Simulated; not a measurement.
# BH3+ (doublet): wave-function methods side by side, cc-pVDZ

How much of the correlation energy of BH3+ (doublet) does each wave-function method recover here?

Program: an electronic-structure code, Gaussian basis. Level of theory: cc-pVDZ, core rule «outside noble gas», up to 1 orbitals frozen. These are calculated values, not measurements.

Plan: UHF; CCSD(T) on ROHF; CCSD(T) on UHF; BCCD(T) on ROHF; CISD; CCSDT(Q) on ROHF; CCSDT(Q) on UHF; CISDTQ; CASSCF and MRCISD+Q, 5 electrons in 7 orbitals; CASSCF and NEVPT2, 5 electrons in 7 orbitals; Full CI.

21 further runs of the same task are left out: 5 for a known fault of the program, 8 that didn't finish, 8 set aside as unsound or not needed.

## Step 1: The system

The geometry is a PBE0/def2-TZVP stationary point (not a proven minimum) of the parent state, kept for this charge and spin.

4 atoms, charge 1, spin multiplicity 2.

Atoms are counted from 1 here; the program's logs count them from 0.

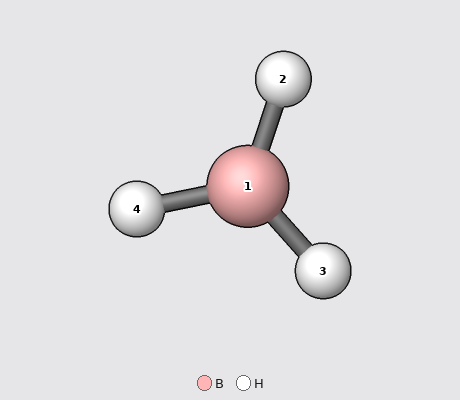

The geometry (boron pink, hydrogen white); atoms are numbered from 1 in the order of the file.

As a file:

```xyz
4

B     0.0000    0.0000    0.0000
H     1.1934    0.0146   -0.0003
H    -0.6093    1.0262   -0.0028
H    -0.5841   -1.0408    0.0031
```

In the tables R marks a restricted open-shell determinant and U an unrestricted one; 'valence' is the active space of 5 electrons in 7 orbitals; energies count from the table's Hartree-Fock row.

## Step 2: UHF

in.yaml

```yaml
crystal:
  periodic: [false, false, false]
  atoms:
    - {symbol: B, position_ang: [0.000000, 0.000000, 0.000000]}
    - {symbol: H, position_ang: [1.193377, 0.014556, -0.000258]}
    - {symbol: H, position_ang: [-0.609294, 1.026213, -0.002837]}
    - {symbol: H, position_ang: [-0.584082, -1.040768, 0.003095]}
basis:
  gaussian: {orbitals: cc-pVDZ}
total_charge: 1
magnetization: {spin_polarized: true, initial_magnetization: 1}
hamiltonian: {xc: hf}
output: {orbitals: {seedname: orbitals}}
```

Command:

```bash
$ dft run in.yaml --threads 1 --pin off --events-out ev --progress --plain --max-ram 2393MiB
```

The program printed:

```text
Functional definition: HF
  name "HF"
  cite "Fock, Z. Phys. 61, 126 (1930) doi:10.1007/BF01340294"
  parent pbe
  exchange = exact_x
  correlation = 0
259 factors; integrals over basis functions are off by at most 1.2e-3 eV
mean field evaluation 1: about -705.0869 eV, gradient 8.1e0 eV
mean field evaluation 2: about -705.0866 eV, gradient 8.1e0 eV
mean field evaluation 4: about -705.7230 eV, gradient 7.5e-1 eV
mean field evaluation 8: about -705.7319 eV, gradient 2.2e-5 eV
mean field evaluation 16: about -705.7329 eV, gradient 1.7e-1 eV
mean field evaluation 32: about -705.7304 eV, gradient 3.7e-1 eV
mean field evaluation 64: about -702.8388 eV, gradient 1.6e1 eV
mean field evaluation 96: about -705.7319 eV, gradient 2.3e-3 eV
mean field evaluation 128: about -705.7339 eV, gradient 2.2e-2 eV
mean field evaluation 160: about -705.7398 eV, gradient 2.2e-2 eV
mean field -705.73982648 eV, -25.9354602556 hartree, gradient 8.2e-7 eV, S^2 0.765157; 5 other end points of the search recorded, 0 dependent functions left out
reference -705.73982648 eV, -25.9354602556 hartree; 4, 3 occupied and 25, 26 virtual orbitals, 259 factors
Total energy: -705.73982648 eV, -25.9354602556 hartree
```

Wall time 0.18 s (1 thread of Arm Neoverse V2, shared host).

From the report: ⟨S²⟩ of the determinant 0.765 (pure doublet: 0.75).

## Step 3: CCSD(T) on ROHF

in.yaml, as its differences from that of step 2:

```diff
@@ -10,4 +10,4 @@
 total_charge: 1
-magnetization: {spin_polarized: true, initial_magnetization: 1}
-hamiltonian: {xc: hf}
-output: {orbitals: {seedname: orbitals}}
+magnetization: {spin_polarized: false, initial_magnetization: 1}
+correlation: {method: ccsd_t, electrons: outside_noble_gas}
+output: {forces: true}
```

Same command.

The program printed, cut to the lines that bear on the results:

```text
Functional definition: HF
  name "HF"
  cite "Fock, Z. Phys. 61, 126 (1930) doi:10.1007/BF01340294"
  parent pbe
[...]
259 factors; integrals over basis functions are off by at most 1.2e-3 eV
[...]
mean field -705.61403326 eV, -25.9308374398 hartree, gradient 8.4e-6 eV, S^2 0.750000; 8 other end points of the search recorded, 0 dependent functions left out
[...]
determinant -705.61403326 eV, -25.9308374398 hartree, with singles and doubles -708.18656117 eV, -26.0253760968 hartree
determinant -705.48696829 eV, -25.9261678882 hartree, with singles and doubles -708.20353512 eV, -26.0259998782 hartree
determinant -705.61403326 eV, -25.9308374398 hartree, with singles and doubles -708.16710645 eV, -26.0246611491 hartree
determinant -705.48696829 eV, -25.9261678882 hartree, with singles and doubles -708.17031576 eV, -26.0247790891 hartree
[...]
1 core orbitals not correlated: weight in the atoms' cores, before any rotation towards them, 1.000 or more for the frozen orbitals, at most 0.000 for the correlated occupied ones
reference -705.48696829 eV, -25.9261678882 hartree; 3, 2 occupied and 25, 26 virtual orbitals, 259 factors
second order -1.95268559 eV of doubles, -0.12976228 eV of singles
cycle   1  -2.68334737 eV  change    1.1e-7 eV  update   2.2e-6
[...]
cycle   3  -2.68334774 eV  change   -1.9e-7 eV  update   4.7e-7
perturbative correction -0.03888490 eV, -0.0014289938 hartree
[...]
WARN: the results are in doubt because the forces break the atoms' symmetry
Total energy: -708.20920093 eV, -26.0262080926 hartree
Atom 0 at     0.000000     0.000000     0.000000 Å, force    -2.901625     4.883293    -0.013500 eV/Å
Atom 1 at     1.193377     0.014556    -0.000258 Å, force     2.748224    -1.647714     0.004235 eV/Å
Atom 2 at    -0.609294     1.026213    -0.002837 Å, force     0.021300    -0.034573     0.000095 eV/Å
Atom 3 at    -0.584082    -1.040768     0.003095 Å, force     0.132102    -3.201006     0.009170 eV/Å
Dipole moment:     0.108385    -0.182407     0.000504 e Å
In doubt: the forces break the atoms' symmetry
```

Wall time 0.9 s (1 thread of Arm Neoverse V2, shared host).

From the report: correlation -2.7222 eV; T1 0.023; largest double amplitude 0.05. Mind the lines of doubt at the end of the log.

## Step 4: CCSD(T) on UHF

in.yaml, as its differences from that of step 3:

```diff
@@ -10,3 +10,3 @@
 total_charge: 1
-magnetization: {spin_polarized: false, initial_magnetization: 1}
+magnetization: {spin_polarized: true, initial_magnetization: 1}
 correlation: {method: ccsd_t, electrons: outside_noble_gas}
```

Same command.

The program printed, cut to the lines that bear on the results:

```text
Functional definition: HF
  name "HF"
  cite "Fock, Z. Phys. 61, 126 (1930) doi:10.1007/BF01340294"
  parent pbe
[...]
259 factors; integrals over basis functions are off by at most 1.2e-3 eV
[...]
mean field -705.73982648 eV, -25.9354602556 hartree, gradient 4.6e-6 eV, S^2 0.765157; 8 other end points of the search recorded, 0 dependent functions left out
determinant -705.73982648 eV, -25.9354602556 hartree, with singles and doubles -708.18423479 eV, -26.0252906039 hartree
determinant -705.73189712 eV, -25.9351688568 hartree, with singles and doubles -708.19461361 eV, -26.0256720185 hartree
determinant -705.73982648 eV, -25.9354602556 hartree, with singles and doubles -708.16954256 eV, -26.0247506745 hartree
determinant -705.73189712 eV, -25.9351688568 hartree, with singles and doubles -708.17448678 eV, -26.0249323711 hartree
1 core orbitals not correlated: weight in the atoms' cores, before any rotation towards them, 1.000 or more for the frozen orbitals, at most 0.000 for the correlated occupied ones
reference -705.73189712 eV, -25.9351688568 hartree; 3, 2 occupied and 25, 26 virtual orbitals, 259 factors
second order -1.81686432 eV of doubles, -0.00000000 eV of singles
cycle   1  -2.44258842 eV  change    1.2e-6 eV  update   1.0e-5
[...]
cycle   5  -2.44258824 eV  change   -9.5e-8 eV  update   3.7e-7
perturbative correction -0.03495565 eV, -0.0012845963 hartree
[...]
WARN: the results are in doubt because the forces break the atoms' symmetry
Total energy: -708.20944100 eV, -26.0262169153 hartree
Atom 0 at     0.000000     0.000000     0.000000 Å, force    -2.901355     4.883368    -0.013500 eV/Å
Atom 1 at     1.193377     0.014556    -0.000258 Å, force     2.747838    -1.647617     0.004234 eV/Å
Atom 2 at    -0.609294     1.026213    -0.002837 Å, force     0.021470    -0.035050     0.000097 eV/Å
Atom 3 at    -0.584082    -1.040768     0.003095 Å, force     0.132047    -3.200701     0.009169 eV/Å
Dipole moment:     0.108387    -0.182430     0.000504 e Å
In doubt: the forces break the atoms' symmetry
```

Run time: 0.9 s. Hardware: 1 thread of Arm Neoverse V2, shared host.

From the report: ⟨S²⟩ of the determinant 0.779 (pure doublet: 0.75); correlation -2.4775 eV; T1 0.015; largest double amplitude 0.05. The program marks this result as in doubt; its last lines say why.

## Step 5: BCCD(T) on ROHF

in.yaml, as its differences from that of step 4:

```diff
@@ -10,4 +10,3 @@
 total_charge: 1
-magnetization: {spin_polarized: true, initial_magnetization: 1}
-correlation: {method: ccsd_t, electrons: outside_noble_gas}
-output: {forces: true}
+magnetization: {spin_polarized: false, initial_magnetization: 1}
+correlation: {method: bccd_t, electrons: outside_noble_gas}
```

Same command.

The program printed, cut to the lines that bear on the results:

```text
Functional definition: HF
  name "HF"
  cite "Fock, Z. Phys. 61, 126 (1930) doi:10.1007/BF01340294"
  parent pbe
[...]
259 factors; integrals over basis functions are off by at most 1.2e-3 eV
[...]
mean field -705.61403326 eV, -25.9308374398 hartree, gradient 8.4e-6 eV, S^2 0.750000; 8 other end points of the search recorded, 0 dependent functions left out
[...]
determinant -705.61403326 eV, -25.9308374398 hartree, with singles and doubles -708.18656117 eV, -26.0253760968 hartree
determinant -705.48696829 eV, -25.9261678882 hartree, with singles and doubles -708.20353512 eV, -26.0259998782 hartree
determinant -705.61403326 eV, -25.9308374398 hartree, with singles and doubles -708.16710645 eV, -26.0246611491 hartree
determinant -705.48696829 eV, -25.9261678882 hartree, with singles and doubles -708.17031576 eV, -26.0247790891 hartree
[...]
1 core orbitals not correlated: weight in the atoms' cores, before any rotation towards them, 1.000 or more for the frozen orbitals, at most 0.000 for the correlated occupied ones
reference -705.48696829 eV, -25.9261678882 hartree; 3, 2 occupied and 25, 26 virtual orbitals, 259 factors
second order -1.95268559 eV of doubles, -0.12976228 eV of singles
cycle   1  -2.68738480 eV  change   -4.0e-3 eV  update   2.3e-3
[...]
cycle   6  -2.68527835 eV  change    3.4e-6 eV  update   6.2e-6
perturbative correction -0.03690738 eV, -0.0013563213 hartree
Total energy: -708.20915402 eV, -26.0262063687 hartree
```

It took 0.66 s on 1 thread of Arm Neoverse V2, shared host.

From the report: correlation -2.7222 eV; largest double amplitude 0.05.

## Step 6: CISD

in.yaml, as its differences from that of step 5:

```diff
@@ -11,2 +11,2 @@
 magnetization: {spin_polarized: false, initial_magnetization: 1}
-correlation: {method: bccd_t, electrons: outside_noble_gas}
+correlation: {active_space: {ras: {orbitals: [2, 1, 25], electrons: 5, max_holes: 2, max_particles: 2}, fixed_orbitals: true}}
```

Launched as before.

The program printed:

```text
Functional definition: HF
  name "HF"
  cite "Fock, Z. Phys. 61, 126 (1930) doi:10.1007/BF01340294"
  parent pbe
  exchange = exact_x
  correlation = 0
259 factors; integrals over basis functions are off by at most 1.2e-3 eV
mean field evaluation 1: about -705.0702 eV, gradient 9.2e0 eV
mean field evaluation 2: about -705.0699 eV, gradient 9.2e0 eV
mean field evaluation 4: about -705.4867 eV, gradient 2.2e-1 eV
mean field evaluation 8: about -705.4870 eV, gradient 7.1e-6 eV
mean field evaluation 16: about -705.6140 eV, gradient 6.5e-4 eV
mean field evaluation 32: about -704.1040 eV, gradient 1.8e1 eV
mean field -705.61403326 eV, -25.9308374398 hartree, gradient 6.3e-6 eV, S^2 0.750000; 7 other end points of the search recorded, 0 dependent functions left out
reference -705.61403326 eV, -25.9308374398 hartree; 4, 3 occupied and 25, 26 virtual orbitals, 259 factors
state -708.11305687 eV, -26.0226748638 hartree
Total energy: -708.11305687 eV, -26.0226748638 hartree
```

Wall time 0.45 s (1 thread of Arm Neoverse V2, shared host).

From the report: 2,099 determinants.

## Step 7: CCSDT(Q) on ROHF

in.yaml, as its differences from that of step 6:

```diff
@@ -11,2 +11,2 @@
 magnetization: {spin_polarized: false, initial_magnetization: 1}
-correlation: {active_space: {ras: {orbitals: [2, 1, 25], electrons: 5, max_holes: 2, max_particles: 2}, fixed_orbitals: true}}
+correlation: {method: ccsdt_q, electrons: outside_noble_gas}
```

Launched as before.

The program printed, cut to the lines that bear on the results:

```text
Functional definition: HF
  name "HF"
  cite "Fock, Z. Phys. 61, 126 (1930) doi:10.1007/BF01340294"
  parent pbe
[...]
521 factors; integrals over basis functions are off by at most 1.3e-7 eV
[...]
mean field -705.61403620 eV, -25.9308375480 hartree, gradient 8.4e-6 eV, S^2 0.750000; 8 other end points of the search recorded, 0 dependent functions left out
[...]
determinant -705.61403620 eV, -25.9308375480 hartree, with singles and doubles -708.18656461 eV, -26.0253762232 hartree
determinant -705.48697100 eV, -25.9261679880 hartree, with singles and doubles -708.20353762 eV, -26.0259999699 hartree
determinant -705.61403620 eV, -25.9308375480 hartree, with singles and doubles -708.16709838 eV, -26.0246608526 hartree
determinant -705.48697100 eV, -25.9261679880 hartree, with singles and doubles -708.17030804 eV, -26.0247788056 hartree
[...]
1 core orbitals not correlated: weight in the atoms' cores, before any rotation towards them, 1.000 or more for the frozen orbitals, at most 0.000 for the correlated occupied ones
reference -705.48697100 eV, -25.9261679880 hartree; 3, 2 occupied and 25, 26 virtual orbitals, 521 factors
second order -1.95269601 eV of doubles, -0.12976257 eV of singles
cycle   1  -2.51668715 eV  change   -4.3e-1 eV  update   4.8e-2
[...]
cycle  12  -2.73348677 eV  change    3.0e-7 eV  update   4.2e-7
perturbative correction -0.00063651 eV, -0.0000233914 hartree
Total energy: -708.22109428 eV, -26.0266451654 hartree
```

Run time: 2.9 s. Hardware: 1 thread of Arm Neoverse V2, shared host.

From the report: correlation -2.7341 eV; T1 0.024; largest double amplitude 0.05.

(Continued in part 2 of 2.)
